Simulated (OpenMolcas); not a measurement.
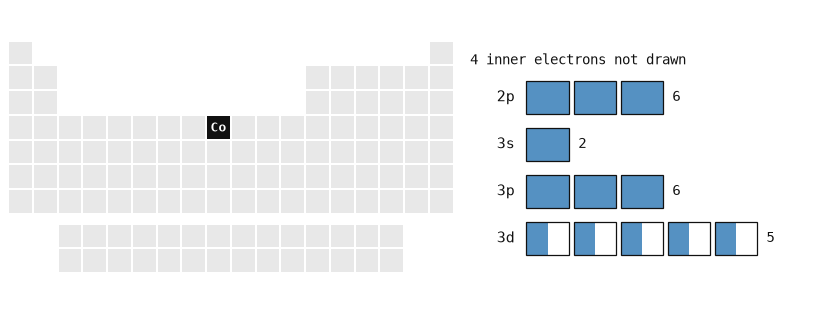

Left, the place of cobalt in the periodic table; right, the outer shells of the leading configuration of the lowest level: a box for each of the 2l + 1 orbitals, shaded by the share of the shell that is filled, with the electron count at the right.

Multiconfigurational calculation: Co⁴⁺ (part 1 of 2)

Co⁴⁺, among 3 point charges of −2 e at 2.11 Å, trigonal planar (D3h), whose field is part of the energies. Computed at this level: state-averaged CASSCF, active space 5 electrons in the shell 3d, basis ANO-RCC-VDZP, DKH2 scalar Hamiltonian, spin-orbit coupling by RASSI with atomic mean-field integrals (OpenMolcas).

**Input**
```
&GATEWAY
Coord
1

Co 0.0 0.0 0.0
Basis=ANO-RCC-VDZP
Group=NoSym
NoMove
AngMom=0.0 0.0 0.0
AMFI
XField
3 Angstrom 0
2.110000 0.000000 0.000000 -2.000000
-1.055000 1.827314 0.000000 -2.000000
-1.055000 -1.827314 0.000000 -2.000000
&SEWARD
&RASSCF
FileOrb=start.orb
Symmetry=1
Spin=6
nActEl=5 0 0
Inactive=9
Ras2=5
CIRoot=1 1 1
SDav=1
CIMx=300
Iter=120 100
PrWF=0.3
OrbListing=Nothing
MaxOrb=0
>>> COPY $Project.JobIph JOB001
&RASSCF
FileOrb=start.orb
Symmetry=1
Spin=4
nActEl=5 0 0
Inactive=9
Ras2=5
CIRoot=24 24 1
SDav=24
CIMx=300
Iter=120 100
PrWF=0.3
OrbListing=Nothing
MaxOrb=0
>>> COPY $Project.JobIph JOB002
&RASSCF
FileOrb=start.orb
Symmetry=1
Spin=2
nActEl=5 0 0
Inactive=9
Ras2=5
CIRoot=75 75 1
SDav=75
CIMx=300
Iter=120 100
PrWF=0.3
OrbListing=Nothing
MaxOrb=0
>>> COPY $Project.JobIph JOB003
&RASSI
NrOfJobIphs=3 1 24 75
1
1 2 3 4 5 6 7 8 9 10 11 12 13 14 15 16 17 18 19 20 21 22 23 24
1 2 3 4 5 6 7 8 9 10 11 12 13 14 15 16 17 18 19 20 21 22 23 24 25 26 27
28 29 30 31 32 33 34 35 36 37 38 39 40 41 42 43 44 45 46 47 48 49 50 51
52 53 54 55 56 57 58 59 60 61 62 63 64 65 66 67 68 69 70 71 72 73 74 75
IphNames
JOB001
JOB002
JOB003
EJob
SpinOrbit
DIPRint=1.0
SOCoupling=1000.0
Subsets=2
Property=9
'ANGMOM' 1 'ANGMOM' 2 'ANGMOM' 3 'MLTPL  1' 1 'MLTPL  1' 2 'MLTPL  1' 3
'AMFI' 1 'AMFI' 2 'AMFI' 3
SOProperty=3
'ANGMOM' 1 'ANGMOM' 2 'ANGMOM' 3
```

The file start.orb holds starting orbitals from an earlier step. A driver script formed the levels outside the program, from RASSI's spin-orbit matrix and the active-space energies, averaged over the components of each term or state.

Run as:
```bash
OMP_NUM_THREADS=1 MOLCAS_MEM=1689 MOLCAS_PROJECT=a pymolcas a.inp > a.log  # once for each step of the input, in one work folder
```

**The program's output (extracts)**
```
--- SEWARD ---
Basis set label: CO.ANO-RCC...5S4P2D1F.

      Electronic valence basis set:
      ------------------
      Associated Effective Charge  27.000000 au
      Associated Actual Charge     27.000000 au
      Nuclear Model: Point charge

      Shell  nPrim  nBasis  Cartesian Spherical Contaminant
         s      21       5        X
         p      15       4        X
         d      10       2                 X
         f       6       1                 X
                  Relativistic Douglas-Kroll-Hess integrals:
                    - DKH order of Hamiltonian: 2
                    - DKH order of Properties : 0
                  Atomic mean-field integrals
--- RASSCF ---
Wave function specifications:
      -----------------------------

      Number of closed shell electrons          18
      Number of electrons in active shells       5
      Max number of holes in RAS1 space          0
      Max nr of electrons in RAS3 space          0
      Number of inactive orbitals                9
      Number of active orbitals                  5
      Number of secondary orbitals              20
      Spin quantum number                      2.5
      State symmetry                             1
Orbital specifications:
      -----------------------

      Symmetry species                           1
                                                 a
      Frozen orbitals                            0
      Inactive orbitals                          9
      Active orbitals                            5
      RAS1 orbitals                              0
      RAS2 orbitals                              5
      RAS3 orbitals                              0
      Secondary orbitals                        20
      Deleted orbitals                           0
      Number of basis functions                 34
      Number of CSFs                             1
      Number of root(s) required                 1
      Iter CI   SX   CI       RASSCF       Energy    max ROT     max BLB   max BLB  Level Ln srch  Step   QN
          iter iter root      energy       change     param      element    value   shift minimum  type update
 Nr of preliminary CI iterations:   1
      Total energies have been shifted. Add                -1000.00 au
        1   1    7    1  -393.28352421    0.00E+00  -2.23E-01*   7  20 1 -7.28E-01*  0.00   0.00    SX    NO
        2   1    7    1  -394.02551723   -7.42E-01* -2.80E-02    9  22 1  3.26E-01*  0.00   0.00    SX    NO
        3   1    6    1  -394.05057398   -2.51E-02* -2.45E-02    7  20 1 -5.54E-02*  0.00   0.00    SX    NO
        4   1    6    1  -394.05382578   -3.25E-03* -1.14E-02    9  22 1  3.98E-02*  0.00   0.00    SX    NO
        5   1    6    1  -394.05461510   -7.89E-04*  3.96E-03    7  20 1 -1.93E-02*  0.00   0.66    QN   YES
        6   1    5    1  -394.05491826   -3.03E-04* -1.21E-04   12  25 1  3.11E-04*  0.00   1.02    QN   YES
        7   1    4    1  -394.05491845   -1.95E-07*  1.50E-05    9  22 1  2.17E-05   0.00   1.01    QN   YES
        8   1    3    1  -394.05491846   -6.63E-10   4.29E-06   12  16 1 -6.92E-06   0.00   0.96    QN   YES
      Convergence after  8 iterations
        9   1    3    1  -394.05491846   -7.00E-11   4.29E-06    9  22 1 -1.48E-06   0.00   0.96    QN   YES
      Natural orbitals and occupation numbers for root  1
      sym 1:   1.000000   1.000000   1.000000   1.000000   1.000000
::    RASSCF root number  1 Total energy:  -1394.05491846
--- RASSCF ---
Wave function specifications:
      -----------------------------

      Number of closed shell electrons          18
      Number of electrons in active shells       5
      Max number of holes in RAS1 space          0
      Max nr of electrons in RAS3 space          0
      Number of inactive orbitals                9
      Number of active orbitals                  5
      Number of secondary orbitals              20
      Spin quantum number                      1.5
      State symmetry                             1
Orbital specifications:
      -----------------------

      Symmetry species                           1
                                                 a
      Frozen orbitals                            0
      Inactive orbitals                          9
      Active orbitals                            5
      RAS1 orbitals                              0
      RAS2 orbitals                              5
      RAS3 orbitals                              0
      Secondary orbitals                        20
      Deleted orbitals                           0
      Number of basis functions                 34
      Number of CSFs                            24
      Number of root(s) required                24
      Iter CI   SX   CI       RASSCF       Energy    max ROT     max BLB   max BLB  Level Ln srch  Step   QN
          iter iter root      energy       change     param      element    value   shift minimum  type update
 Nr of preliminary CI iterations:   1
      Total energies have been shifted. Add                -1000.00 au
        1   1    6    0  -393.80996590    0.00E+00   1.37E-02   10  23 1 -2.54E-02*  0.00   0.00    SX    NO
        2   1    6    0  -393.81107857   -1.11E-03* -4.85E-03    9  20 1 -2.03E-02*  0.00   0.00    SX    NO
        3   1    6    0  -393.81124635   -1.68E-04* -2.76E-03    9  20 1  8.45E-03*  0.00   0.00    SX    NO
        4   1    6    0  -393.81128956   -4.32E-05* -1.41E-03    8  21 1 -4.61E-03*  0.00   0.00    SX    NO
        5   1    5    0  -393.81130127   -1.17E-05* -4.82E-04    8  21 1  2.37E-03*  0.00   0.66    QN   YES
        6   1    3    0  -393.81130559   -4.32E-06*  8.31E-07    9  20 1  3.13E-06   0.00   1.00    QN   YES
        7   1    2    0  -393.81130559   -1.09E-11  -2.38E-07   12  16 1 -2.98E-07   0.00   0.99    QN   YES
      Convergence after  7 iterations
        8   1    2    0  -393.81130559    2.27E-12  -2.38E-07   12  16 1  8.37E-08   0.00   0.99    QN   YES
      Natural orbitals and occupation numbers for root  1
      sym 1:   0.849561   1.150439   1.000000   1.150439   0.849561
      Natural orbitals and occupation numbers for root  2
      sym 1:   0.849551   1.150449   1.000000   1.150449   0.849551
      Natural orbitals and occupation numbers for root  3
      sym 1:   1.000000   1.000000   1.180164   1.000000   0.819836
::    RASSCF root number  1 Total energy:  -1393.86540377
::    RASSCF root number  2 Total energy:  -1393.86539696
::    RASSCF root number  3 Total energy:  -1393.86506387
::    RASSCF root number  4 Total energy:  -1393.86506387
::    RASSCF root number  5 Total energy:  -1393.86399630
::    RASSCF root number  6 Total energy:  -1393.86399630
::    RASSCF root number  7 Total energy:  -1393.86338864
::    RASSCF root number  8 Total energy:  -1393.86134978
::    RASSCF root number  9 Total energy:  -1393.86134978
::    RASSCF root number 10 Total energy:  -1393.84044984
::    RASSCF root number 11 Total energy:  -1393.84044984
::    RASSCF root number 12 Total energy:  -1393.83168211
::    RASSCF root number 13 Total energy:  -1393.82125629
::    RASSCF root number 14 Total energy:  -1393.82125629
::    RASSCF root number 15 Total energy:  -1393.81447640
::    RASSCF root number 16 Total energy:  -1393.81010099
::    RASSCF root number 17 Total energy:  -1393.81010099
::    RASSCF root number 18 Total energy:  -1393.73346763
::    RASSCF root number 19 Total energy:  -1393.73043912
::    RASSCF root number 20 Total energy:  -1393.73043912
::    RASSCF root number 21 Total energy:  -1393.72926120
::    RASSCF root number 22 Total energy:  -1393.72925887
::    RASSCF root number 23 Total energy:  -1393.72684305
::    RASSCF root number 24 Total energy:  -1393.72684305
--- RASSCF ---
Wave function specifications:
      -----------------------------

      Number of closed shell electrons          18
      Number of electrons in active shells       5
      Max number of holes in RAS1 space          0
      Max nr of electrons in RAS3 space          0
      Number of inactive orbitals                9
      Number of active orbitals                  5
      Number of secondary orbitals              20
      Spin quantum number                      0.5
      State symmetry                             1
Orbital specifications:
      -----------------------

      Symmetry species                           1
                                                 a
      Frozen orbitals                            0
      Inactive orbitals                          9
      Active orbitals                            5
      RAS1 orbitals                              0
      RAS2 orbitals                              5
      RAS3 orbitals                              0
      Secondary orbitals                        20
      Deleted orbitals                           0
      Number of basis functions                 34
      Number of CSFs                            75
      Number of root(s) required                75
      Iter CI   SX   CI       RASSCF       Energy    max ROT     max BLB   max BLB  Level Ln srch  Step   QN
          iter iter root      energy       change     param      element    value   shift minimum  type update
 Nr of preliminary CI iterations:   1
      Total energies have been shifted. Add                -1000.00 au
        1   1    6    0  -393.66594778    0.00E+00  -8.16E-03   12  25 1 -1.50E-02*  0.00   0.00    SX    NO
        2   1    6    0  -393.66635709   -4.09E-04* -2.87E-03    9  20 1 -1.24E-02*  0.00   0.00    SX    NO
        3   1    6    0  -393.66641788   -6.08E-05* -1.64E-03    9  20 1  5.09E-03*  0.00   0.00    SX    NO
        4   1    6    0  -393.66643350   -1.56E-05* -8.33E-04    9  20 1 -2.78E-03*  0.00   0.00    SX    NO
        5   1    5    0  -393.66643770   -4.20E-06* -2.85E-04    9  20 1  1.43E-03*  0.00   0.66    QN   YES
        6   1    3    0  -393.66643924   -1.54E-06*  3.71E-07   12  25 1 -9.64E-07   0.00   1.00    QN   YES
        7   1    2    0  -393.66643924   -2.27E-13  -4.85E-08    7  22 1 -1.18E-07   0.00   0.37    QN   YES
      Convergence after  7 iterations
        8   1    2    0  -393.66643924    2.27E-13  -4.85E-08   12  16 1  1.98E-08   0.00   0.37    QN   YES
      Natural orbitals and occupation numbers for root  1
      sym 1:   0.916077   1.073279   1.088447   0.899300   1.022897
      Natural orbitals and occupation numbers for root  2
      sym 1:   0.916071   1.088447   1.073279   1.022898   0.899305
      Natural orbitals and occupation numbers for root  3
      sym 1:   1.131997   1.131181   0.811707   0.999128   0.925987
::    RASSCF root number  1 Total energy:  -1393.78279525
::    RASSCF root number  2 Total energy:  -1393.78279525
::    RASSCF root number  3 Total energy:  -1393.78279328
::    RASSCF root number  4 Total energy:  -1393.78279328
::    RASSCF root number  5 Total energy:  -1393.78277539
::    RASSCF root number  6 Total energy:  -1393.78257161
::    RASSCF root number  7 Total energy:  -1393.78256636
::    RASSCF root number  8 Total energy:  -1393.78196686
::    RASSCF root number  9 Total energy:  -1393.78196686
::    RASSCF root number 10 Total energy:  -1393.78113116
::    RASSCF root number 11 Total energy:  -1393.78113116
::    RASSCF root number 12 Total energy:  -1393.78070420
::    RASSCF root number 13 Total energy:  -1393.78070420
::    RASSCF root number 14 Total energy:  -1393.74882679
::    RASSCF root number 15 Total energy:  -1393.74882679
::    RASSCF root number 16 Total energy:  -1393.74580979
::    RASSCF root number 17 Total energy:  -1393.74580979
::    RASSCF root number 18 Total energy:  -1393.74505053
::    RASSCF root number 19 Total energy:  -1393.74159313
::    RASSCF root number 20 Total energy:  -1393.74157884
::    RASSCF root number 21 Total energy:  -1393.74101263
::    RASSCF root number 22 Total energy:  -1393.73920350
::    RASSCF root number 23 Total energy:  -1393.73920350
::    RASSCF root number 24 Total energy:  -1393.73370784
::    RASSCF root number 25 Total energy:  -1393.73370784
::    RASSCF root number 26 Total energy:  -1393.72924641
::    RASSCF root number 27 Total energy:  -1393.72924641
::    RASSCF root number 28 Total energy:  -1393.72889167
::    RASSCF root number 29 Total energy:  -1393.72888703
::    RASSCF root number 30 Total energy:  -1393.72781509
--- RASSI ---
SPIN-FREE ENERGIES:
  (Shifted by EMIN (a.u.) =      -1394.0549184551)

 SF State       Relative EMIN(au)   Rel lowest level(eV)    D:o, cm**(-1)      L_eff

     1             0.0000000000        0.0000000000              0.0000         0.0
     2             0.1895146840        5.1569572664          41593.6654         4.0
     3             0.1895214993        5.1571427189          41595.1612         4.0
     4             0.1898545871        5.1662064996          41668.2655         4.0
     5             0.1898545871        5.1662064996          41668.2655         4.0
     6             0.1909221513        5.1952564031          41902.5688         4.0
     7             0.1909221513        5.1952564031          41902.5688         4.0
     8             0.1915298113        5.2117916726          42035.9347         4.0
     9             0.1935686708        5.2672718651          42483.4127         4.0
    10             0.1935686708        5.2672718651          42483.4127         4.0
    11             0.2144686142        5.8359882985          47070.4200         1.3
    12             0.2144686150        5.8359883217          47070.4202         1.3
    13             0.2232363428        6.0745703491          48994.7141         1.0
    14             0.2336621642        6.3582714009          51282.9173         2.1
    15             0.2336621647        6.3582714141          51282.9175         2.1
    16             0.2404420551        6.5427616319          52770.9314         2.0
    17             0.2448174652        6.6618226046          53731.2229         1.8
    18             0.2448174666        6.6618226429          53731.2232         1.8
    26             0.2721232072        7.4048496975          59724.1406         6.0
    27             0.2721232072        7.4048496975          59724.1406         6.0
    28             0.2721251761        7.4049032733          59724.5727         6.0
    29             0.2721251761        7.4049032733          59724.5727         6.0
    30             0.2721430666        7.4053900997          59728.4992         6.0
    31             0.2723468428        7.4109351312          59773.2229         6.0
    32             0.2723520993        7.4110781691          59774.3766         6.0
    33             0.2729515966        7.4273913223          59905.9510         6.0
    34             0.2729515966        7.4273913223          59905.9510         6.0
    35             0.2737872912        7.4501317302          60089.3648         6.0
    36             0.2737872912        7.4501317302          60089.3648         6.0
    37             0.2742142566        7.4617500494          60183.0729         6.0
    38             0.2742142577        7.4617500804          60183.0731         6.0
    39             0.3060916660        8.3291785508          67179.3556         2.4
    40             0.3060916677        8.3291785953          67179.3559         2.4
    41             0.3091086655        8.4112752901          67841.5104         2.2
    42             0.3091086655        8.4112752901          67841.5104         2.2
    43             0.3098679262        8.4319358238          68008.1489         2.0
    44             0.3133253236        8.5260164019          68766.9599         3.1
    45             0.3133396168        8.5264053399          68770.0969         3.1
    46             0.3139058294        8.5418127694          68894.3662         3.0
    47             0.3157149521        8.5910415061          69291.4227         2.9
Eigenvalues of complex Hamiltonian:
   -----------------------------------
  (Shifted by EMIN (a.u.) =      -1394.0549184551)

 SO State       Relative EMIN(au)   Rel lowest level(eV)    D:o, cm**(-1)     J-value
```

(Continued in part 2.) Outcome of the run: converged.

Cost: the OpenMolcas run behind this took 26 s of wall time on one thread of AMD EPYC 9R14 (Zen 4). The host was shared with other jobs.
